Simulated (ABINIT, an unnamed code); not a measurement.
# CsCaH3 (Pm-3m): the gap against temperature, part 3 of 5

Wanted: the electron-phonon correction to the gap of CsCaH3 (Pm-3m).

ABINIT 10.8.3; DFT LDA, scalar-relativistic, plane waves, PseudoDojo norm-conserving pseudopotentials.

So far, gap on the k-mesh (eV): step 4 (the gap at rest) 2.67. Also highest frequency (cm⁻¹): step 7 (dispersion) 1299. The relaxed cell has a = 4.467 Å (conventional setting).

### 8. Sums over the zone

Sums over the zone need many more wavevectors than were solved, so the interpolation is sampled on a dense mesh.

Input file anaddb.abi:

```
ddb_filepath "all_DDB"
output_file "anaddb.abo"
outdata_prefix "anaddb"
ifcflag 1
ngqpt 2 2 2
nqshft 1
q1shft 0.0 0.0 0.0
asr 1
chneut 1
dipdip 1
dipquad 0
quadquad 0
prtdos 2
ng2qpt 10 10 10
dosdeltae 4.5563e-06
ntemper 11
temperinc 100.0
tempermin 0.0
```

On the command line:

```
OMP_NUM_THREADS=1 anaddb anaddb.abi > anaddb.log
```

Numbers of over 12 decimals in the logs are rounded to 6 here.

anaddb.abo, the main output file:

```text
-outvars_anaddb: echo values of input variables ----------------------

 Flags :
     ifcflag         1
 Miscellaneous information :
         asr         1
 Interatomic Force Constants Inputs :
      dipdip         1
     dipquad         0
    quadquad         0
      ifcana         0
      ifcout         0
 Description of grid 1 :
        brav         1
       ngqpt         2         2         2
      nqshft         1
      q1shft
                     0.00000000E+00  0.00000000E+00  0.00000000E+00
 Phonon DOS information :
   dosdeltae  4.55630000E-06
    dossmear  4.55633525E-06
 Description of grid 2 (Fourier interp. or BZ sampling):
      ng2qpt        10        10        10
      ngrids         4
      q2shft         0.00000000E+00  0.00000000E+00  0.00000000E+00

================================================================================

 read the DDB information and perform some checks

  ==== Info on the Cryst% object ====
 Real(R)+Recip(G) space primitive vectors, cartesian coordinates (Bohr,Bohr^-1):
 R(1)=  8.4421569  0.0000000  0.0000000  G(1)=  0.1184531  0.0000000  0.0000000
 R(2)=  0.0000000  8.4421569  0.0000000  G(2)=  0.0000000  0.1184531  0.0000000
 R(3)=  0.0000000  0.0000000  8.4421569  G(3)=  0.0000000  0.0000000  0.1184531
 Unit cell volume ucvol=  6.0167263E+02 bohr^3
 Angles (23,13,12)=  9.00000000E+01  9.00000000E+01  9.00000000E+01 degrees
 Time-reversal symmetry is present
 Reduced atomic positions [iatom, xred, symbol]:
    1)    0.0000000  0.0000000  0.0000000  Cs
    2)    0.5000000  0.5000000  0.5000000  Ca
    3)    0.5000000  0.0000000  0.5000000   H
    4)    0.0000000  0.5000000  0.5000000   H
    5)    0.5000000  0.5000000  0.0000000   H

 DDB file with 4 blocks has been read.

================================================================================

 Dielectric Tensor and Effective Charges

 anaddb : Zero the imaginary part of the Dynamical Matrix at Gamma,
   and impose the ASR on the effective charges

 The violation of the charge neutrality conditions
 by the effective charges is as follows :
    atom        electric field
 displacement     direction
       1               1       -0.019295        0.000000
       1               2        0.000000        0.000000
       1               3        0.000000        0.000000
       2               1        0.000000        0.000000
       2               2       -0.019295        0.000000
       2               3        0.000000        0.000000
       3               1        0.000000        0.000000
       3               2        0.000000        0.000000
       3               3       -0.019295        0.000000

 Effective charge tensors after
 imposition of the charge neutrality (if requested by user),
 and eventual restriction to some part :
   atom    displacement
         1         1    1.097889E+00    0.000000E+00    0.000000E+00
         1         2    0.000000E+00    1.097889E+00    0.000000E+00
         1         3    0.000000E+00    0.000000E+00    1.097889E+00
         2         1    1.933641E+00    0.000000E+00    0.000000E+00
         2         2    0.000000E+00    1.933641E+00    0.000000E+00
         2         3    0.000000E+00    0.000000E+00    1.933641E+00
         3         1   -9.668931E-01    0.000000E+00    0.000000E+00
         3         2    0.000000E+00   -1.097744E+00    0.000000E+00
         3         3    0.000000E+00    0.000000E+00   -9.668931E-01
         4         1   -1.097744E+00    0.000000E+00    0.000000E+00
         4         2    0.000000E+00   -9.668931E-01    0.000000E+00
         4         3    0.000000E+00    0.000000E+00   -9.668931E-01
         5         1   -9.668931E-01    0.000000E+00    0.000000E+00
         5         2    0.000000E+00   -9.668931E-01    0.000000E+00
         5         3    0.000000E+00    0.000000E+00   -1.097744E+00
 Now, the imaginary part of the dynamical matrix is zeroed

================================================================================

 Calculation of the interatomic forces

       Homogeneous q point set in the B.Z.
 Grid q points  :        8
  1)   0.00000000E+00  0.00000000E+00  0.00000000E+00
  2)   5.00000000E-01  0.00000000E+00  0.00000000E+00
  3)   0.00000000E+00  5.00000000E-01  0.00000000E+00
  4)   5.00000000E-01  5.00000000E-01  0.00000000E+00
  5)   0.00000000E+00  0.00000000E+00  5.00000000E-01
  6)   5.00000000E-01  0.00000000E+00  5.00000000E-01
  7)   0.00000000E+00  5.00000000E-01  5.00000000E-01
  8)   5.00000000E-01  5.00000000E-01  5.00000000E-01

 The interatomic forces have been obtained

================================================================================

 Calculation of phonon density of states

 Average speed of sound partial sums:     0.1261788898E-02 (at units)
-                                   =           2.7604 [km/s]

 Debye frequency from partial sums:     0.5825728903E-03 (Ha)
-                                 =     0.3833145479E+01 (THz)
-Debye temperature from partial sums:     0.1839619689E+03 (K)

 Average speed of sound:     0.1356675534E-02 (at units)
-                      =           2.9680 [km/s]

 Debye frequency from DOS:     0.6263824229E-03 (Ha)
-                        =     0.4121398356E+01 (THz)
-Debye temperature from DOS:     0.1977959251E+03 (K)

-
```

Read from the output:

- share of modes beyond 3i cm⁻¹ on the dense interpolated mesh: 0
- zero-point energy per atom: 90.21 meV
- heat capacity at 300 K: 16.40 J/(mol atoms K)
- vibrational entropy at 300 K: 21.16 J/(mol atoms K)

The phonon density of states has structure finer than the step of the table below, so its rows give means over 100 cm⁻¹, whole bins alone (the curve runs from -30 to 1329 cm⁻¹). Peaks (cm⁻¹: height): 60.0: 0.160, 123.0: 0.0508, 195.0: 0.0558, 483.0: 0.0417, 690.0: 0.0355, 1113.0: 0.107.

Tetrahedra. Phonon density of states against wavenumber; means over each step:

```csv
wavenumber (cm⁻¹),phonon density of states (1/cm⁻¹/cell)
100,0.0383
200,0.0184
300,0
400,0.0141
500,0.0293
600,0.00751
700,0.00913
800,0
900,0
1000,0
1100,0.0203
1200,0.00514
```

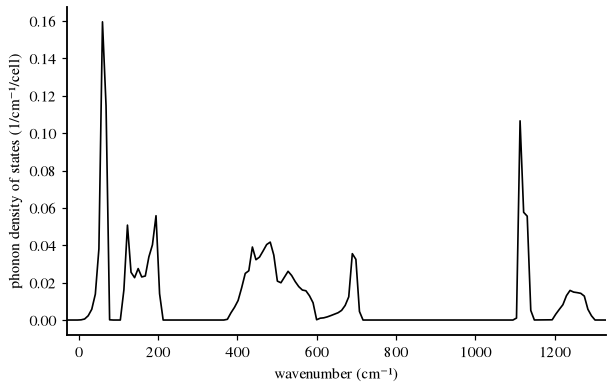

Phonon density of states, plotted against wavenumber.

Harmonic thermodynamic functions per atom, summed over the density of states scaled to three modes an atom; melting is ignored. Thermodynamic functions:

```csv
T (K),F_vib (meV/atom),S (J/mol-atom/K),C_V (J/mol-atom/K)
0,90.21,0,0
50,89.64,3.257,5.069
100,86.71,7.896,8.363
200,74.59,15.2,13.05
300,55.66,21.16,16.4
400,31.04,26.22,18.69
500,1.56,30.57,20.27
600,-32.13,34.37,21.37
700,-69.52,37.72,22.15
800,-110.2,40.72,22.71
900,-153.8,43.42,23.12
1000,-200.1,45.87,23.43
```

At 300 K the heat capacity has reached 66 % of the Dulong-Petit value.

### 9. Zone-centre analysis

anaddb reads the merged derivatives, imposes the acoustic sum rule and charge neutrality, and adds the LO-TO term along chosen directions.

Input file anaddb.abi:

```
ddb_filepath "gamma_DDB"
output_file "anaddb.abo"
outdata_prefix "anaddb"
asr 1
chneut 1
enunit 2
eivec 1
nph1l 1
qph1l 0.0 0.0 0.0 1.0
dieflag 1
nph2l 3
qph2l 
    1.0 0.0 0.0 0.0
    0.0 0.0 1.0 0.0
    1.0 1.0 1.0 0.0
```

Input file mrgddb.in:

```
gamma_DDB
merged
2
dfpt_gammao_DS2_DDB
gso_DDB
```

On the command line:

```
mrgddb < mrgddb.in > mrgddb.log
OMP_NUM_THREADS=1 anaddb anaddb.abi > anaddb.log
```

anaddb.abo, the main output file:

```text
[banners, grids, parts of the stress and lines that vanish by symmetry left out]
-outvars_anaddb: echo values of input variables ----------------------

 Flags :
[...]
Dielectric Tensor and Effective Charges
[...]
Effective charge tensors after
[...]
Phonon wavevector (reduced coordinates) :  0.00000  0.00000  0.00000
 Phonon energies in Hartree :
[...]
Phonon energies in meV     :
-  0.000000E+00  0.000000E+00  0.000000E+00  1.454118E+01  1.454118E+01
-  1.454118E+01  5.359409E+01  5.359409E+01  5.359409E+01  5.711726E+01
-  5.711726E+01  5.711726E+01  1.375890E+02  1.375890E+02  1.375890E+02
 Phonon frequencies in cm-1    :
-  0.000000E+00  0.000000E+00  0.000000E+00  1.172826E+02  1.172826E+02
-  1.172826E+02  4.322655E+02  4.322655E+02  4.322655E+02  4.606817E+02
-  4.606817E+02  4.606817E+02  1.109730E+03  1.109730E+03  1.109730E+03
 Phonon frequencies in Thz     :
-  0.000000E+00  0.000000E+00  0.000000E+00  3.516042E+00  3.516042E+00
-  3.516042E+00  1.295899E+01  1.295899E+01  1.295899E+01  1.381089E+01
-  1.381089E+01  1.381089E+01  3.326886E+01  3.326886E+01  3.326886E+01
 Phonon energies in Kelvin  :
-  0.000000E+00  0.000000E+00  0.000000E+00  1.687434E+02  1.687434E+02
-  1.687434E+02  6.219336E+02  6.219336E+02  6.219336E+02  6.628182E+02
-  6.628182E+02  6.628182E+02  1.596654E+03  1.596654E+03  1.596654E+03
[...]
-  1  0.00000000E+00  0.00000000E+00  1.76544692E-03
-     0.00000000E+00  0.00000000E+00  0.00000000E+00
-  2  0.00000000E+00  0.00000000E+00  1.76544706E-03
-     0.00000000E+00  0.00000000E+00  0.00000000E+00
-  3  0.00000000E+00  0.00000000E+00  1.76544611E-03
-     0.00000000E+00  0.00000000E+00  0.00000000E+00
-  4  0.00000000E+00  0.00000000E+00  1.76544611E-03
-     0.00000000E+00  0.00000000E+00  0.00000000E+00
-  5  0.00000000E+00  0.00000000E+00  1.76544696E-03
-     0.00000000E+00  0.00000000E+00  0.00000000E+00
[...]
-  1  2.85470584E-07 -1.76544690E-03  0.00000000E+00
-     0.00000000E+00  0.00000000E+00  0.00000000E+00
-  2  2.85470607E-07 -1.76544704E-03  0.00000000E+00
-     0.00000000E+00  0.00000000E+00  0.00000000E+00
-  3  2.85470453E-07 -1.76544694E-03  0.00000000E+00
-     0.00000000E+00  0.00000000E+00  0.00000000E+00
-  4  2.85470591E-07 -1.76544609E-03  0.00000000E+00
-     0.00000000E+00  0.00000000E+00  0.00000000E+00
-  5  2.85470453E-07 -1.76544609E-03  0.00000000E+00
-     0.00000000E+00  0.00000000E+00  0.00000000E+00
[...]
-  1  1.76544690E-03  2.85470587E-07  0.00000000E+00
-     0.00000000E+00  0.00000000E+00  0.00000000E+00
-  2  1.76544704E-03  2.85470610E-07  0.00000000E+00
-     0.00000000E+00  0.00000000E+00  0.00000000E+00
-  3  1.76544609E-03  2.85470594E-07  0.00000000E+00
-     0.00000000E+00  0.00000000E+00  0.00000000E+00
-  4  1.76544694E-03  2.85470456E-07  0.00000000E+00
-     0.00000000E+00  0.00000000E+00  0.00000000E+00
[...]
-  5  1.20391081E-03  0.00000000E+00  0.00000000E+00
-     0.00000000E+00  0.00000000E+00  0.00000000E+00
[...]
-     1          0.000000    -0.000000     0.000000     0.000000
-     2          0.000000    -0.000000    -0.000000     0.000000
[...]
-   1     Real    0.0000E+00  0.0000E+00  0.0000E+00  0.0000E+00  0.0000E+00  0.0000E+00  0.0000E+00
[...]
-   2     Real    0.0000E+00  0.0000E+00  0.0000E+00  0.0000E+00  0.0000E+00  0.0000E+00  0.0000E+00
[...]
-   3     Real    0.0000E+00  0.0000E+00  0.0000E+00  0.0000E+00  0.0000E+00  0.0000E+00  0.0000E+00
[...]
-   4     Real    0.0000E+00  0.0000E+00  1.5699E-06  0.0000E+00  9.5892E-13 -2.9737E-12  1.5699E-06
[...]
-   5     Real    0.0000E+00  1.5699E-06  0.0000E+00  2.6813E-11  0.0000E+00  2.9737E-12  1.5699E-06
[...]
-   6     Real    1.5699E-06  0.0000E+00  0.0000E+00 -2.6813E-11 -9.5897E-13  0.0000E+00  1.5699E-06
[...]
-   7     Real    0.0000E+00  0.0000E+00  0.0000E+00  0.0000E+00  0.0000E+00  0.0000E+00  0.0000E+00
[...]
-   8     Real    0.0000E+00  0.0000E+00  0.0000E+00  0.0000E+00  0.0000E+00  0.0000E+00  0.0000E+00
[...]
-   9     Real    0.0000E+00  0.0000E+00  0.0000E+00  0.0000E+00  0.0000E+00  0.0000E+00  0.0000E+00
[...]
-  10     Real    4.2122E-13  1.7017E-12  1.1549E-03  8.4663E-13 -2.2056E-08 -4.4331E-08  1.1549E-03
[...]
-  11     Real    2.0853E-12  1.1549E-03  1.7016E-12 -4.9075E-08 -1.8837E-12  4.4331E-08  1.1549E-03
[...]
-  12     Real    1.1549E-03  2.0853E-12  4.2129E-13  4.9074E-08  2.2058E-08  9.3728E-13  1.1549E-03
[...]
-  13     Real    0.0000E+00  0.0000E+00  5.7317E-04  0.0000E+00  0.0000E+00  0.0000E+00  5.7317E-04
[...]
-  14     Real    8.1946E-13  5.7317E-04  0.0000E+00  2.1672E-08  0.0000E+00  0.0000E+00  5.7317E-04
[...]
-  15     Real    5.7317E-04  8.1946E-13  0.0000E+00 -2.1672E-08  0.0000E+00  0.0000E+00  5.7317E-04
[...]
Phonon at Gamma, with non-analyticity in the
[...]
Phonon energies in Hartree :
[...]
Phonon energies in meV     :
[...]
Phonon frequencies in cm-1    :
[...]
Phonon frequencies in Thz     :
[...]
Phonon energies in Kelvin  :
[...]
-  1.696887E+02  6.219336E+02  6.219336E+02  6.219336E+02  6.628182E+02
-  6.628182E+02  9.789301E+02  1.596654E+03  1.596654E+03  1.719461E+03
[...]
-  1  0.00000000E+00  0.00000000E+00 -1.76544692E-03
-     0.00000000E+00  0.00000000E+00  0.00000000E+00
-  2  0.00000000E+00  0.00000000E+00 -1.76544706E-03
-     0.00000000E+00  0.00000000E+00  0.00000000E+00
-  3  0.00000000E+00  0.00000000E+00 -1.76544611E-03
-     0.00000000E+00  0.00000000E+00  0.00000000E+00
-  4  0.00000000E+00  0.00000000E+00 -1.76544611E-03
-     0.00000000E+00  0.00000000E+00  0.00000000E+00
-  5  0.00000000E+00  0.00000000E+00 -1.76544696E-03
-     0.00000000E+00  0.00000000E+00  0.00000000E+00
[...]
Phonon at Gamma, with non-analyticity in the
[...]
Phonon energies in Hartree :
[...]
Phonon energies in meV     :
-  0.000000E+00  0.000000E+00  0.000000E+00  1.454118E+01  1.454118E+01
-  1.462264E+01  5.359409E+01  5.359409E+01  5.359409E+01  5.711726E+01
-  5.711726E+01  8.435767E+01  1.375890E+02  1.375890E+02  1.481717E+02
 Phonon frequencies in cm-1    :
-  0.000000E+00  0.000000E+00  0.000000E+00  1.172826E+02  1.172826E+02
[...]
Phonon frequencies in Thz     :
[...]
Phonon energies in Kelvin  :
[...]
Phonon at Gamma, with non-analyticity in the
[...]
Phonon energies in Hartree :
[...]
Phonon energies in meV     :
[...]
Phonon frequencies in cm-1    :
[...]
Phonon frequencies in Thz     :
[...]
Phonon energies in Kelvin  :
[...]
-  1.696887E+02  6.219336E+02  6.219336E+02  6.219336E+02  6.628182E+02
-  6.628182E+02  9.789301E+02  1.596654E+03  1.596654E+03  1.719461E+03
[...]
-  4 -1.83576263E-02 -6.68994222E-04 -2.89230125E-04
-     0.00000000E+00  0.00000000E+00  0.00000000E+00
-  5  9.58224347E-04 -6.68994222E-04  5.54105994E-03
-     0.00000000E+00  0.00000000E+00  0.00000000E+00
[...]
Direction                     Dielectric constant
[...]
0.00000   0.00000   1.00000      9.94553289
   1.00000   1.00000   1.00000      9.94553289
-
```

Numbers from this step:

- mean static dielectric constant: 9.945
- highest mode moved by the LO-TO term: 1195 cm⁻¹

No LO-TO term; unit eigenvectors of the mass-weighted matrix, from anaddb's displacements. Modes at Γ, with each element's share of the kinetic energy:

```
mode  frequency (cm⁻¹)  symmetry  Cs %  Ca %  H %
   1               0.0  acoustic    76    23    2
   2               0.0  acoustic    76    23    2
   3               0.0  acoustic    76    23    2
   4             117.3       T1u    24    73    2
   5             117.3       T1u    24    73    2
   6             117.3       T1u    24    73    2
   7             432.3       T2u     0     0  100
   8             432.3       T2u     0     0  100
   9             432.3       T2u     0     0  100
  10             460.7       T1u     0     2   98
  11             460.7       T1u     0     2   98
  12             460.7       T1u     0     2   98
  13            1109.7       T1u     0     2   98
  14            1109.7       T1u     0     2   98
  15            1109.7       T1u     0     2   98
```

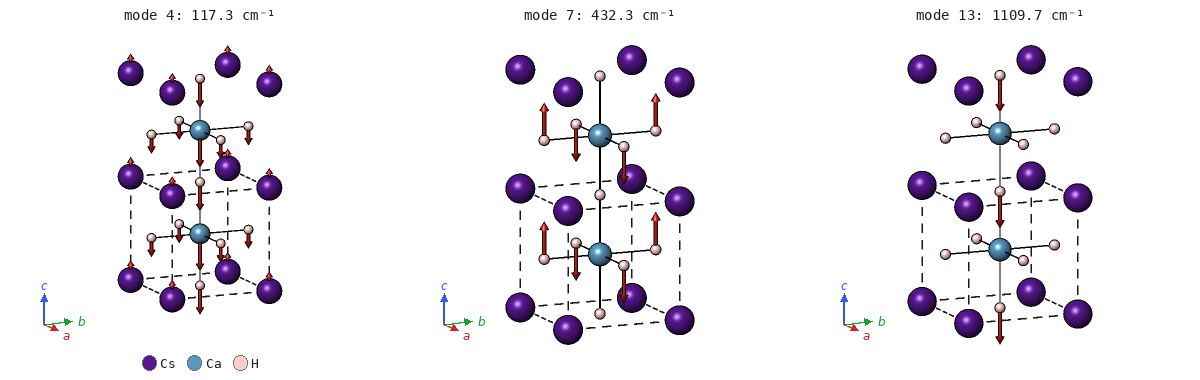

Displacement patterns of modes 4, 7 and 13 at Γ; arrows are exaggerated. 1×1×2 cells are drawn. Some periodic images of atoms are drawn too.

Trace of the oscillator strength, degenerate modes summed. Lines of the infrared spectrum (strongest = 100):

```csv
position (cm⁻¹),lines merged,"IR intensity, relative"
117,3,0.1
432,3,0.0
461,3,100
1110,3,50
```

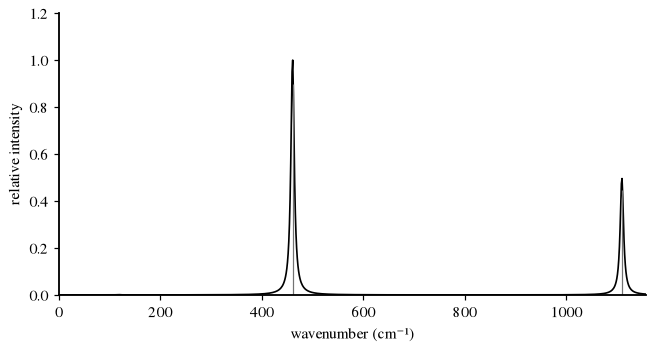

The infrared spectrum, broadened with Lorentzians of width 8 cm⁻¹; bars mark the lines.

Static dielectric tensor (ions relaxed, fixed cell):

```
9.95 0.00 0.00
0.00 9.95 0.00
0.00 0.00 9.95
```

### 10. Levels on a dense mesh

The self-energy needs states at k+q for every q of the fine mesh, and a few empty bands; the higher ones come from a Sternheimer equation.

Input file nscf.abi:

```
# bands on a dense mesh
iscf -2
getden_filepath "gso_DEN"
tolwfr 1.0d-16
nbdbuf 2
prtwf 1

# basis, mesh and filling
ecut 31.0
ngkpt 8 8 8
nshiftk 1
shiftk 0.0 0.0 0.0
istwfk *1
occopt 1
nband 19
nstep 100
diemac 9.0
prtebands 0
prtgsr 0
useylm 1

# cell and atoms
acell 3*1.0 Angstrom
rprim 
    4.46739704 0.0 0.0
    0.0 4.46739704 0.0
    0.0 0.0 4.46739704
ntypat 3
znucl 55 20 1
natom 5
typat 1 2 3 3 3
xred 
    0.0 0.0 0.0
    0.5 0.5 0.5
    0.5 0.0 0.5
    0.0 0.5 0.5
    0.5 0.5 0.0
pp_dirpath "./pseudo"
pseudos "Cs.upf, Ca.upf, H.upf"
```

On the command line:

```
OMP_NUM_THREADS=1 mpirun -n 4 abinit nscf.abi > nscf.log
```

nscf.abo, the main output file:

```text
[banners, grids, parts of the stress and lines that vanish by symmetry left out]
- input  file    -> nscf.abi
- output file    -> nscf.abo
- root for input  files -> nscfi
[...]
Symmetries : space group Pm -3 m (#221); Bravais cP (primitive cubic)
[...]
mpw =        4985          nfft =       91125          nkpt =          35
[...]
== DATASET  1 ==================================================================
[...]
cutoff_energies: {ecut:  31.0, pawecutdg:  -1.0, }
[...]
-outvars: echo values of variables after computation
            acell      1.8897261259E+00  1.8897261259E+00  1.8897261259E+00 Bohr
================================================================================
```

(Part 3 of 5 ends here.)

[Host names and launcher messages were left out of these logs when they were recorded.]

[Logs are printed without paths, hosts, clocks, repeated set-up lines and the standing remarks that a program may print on its own settings, such as how far it seeks lower states.]

[Hosts, paths, dates, database ids (printed as entryN), source tags and the programs' standing remarks are cut or masked in the printed files.]
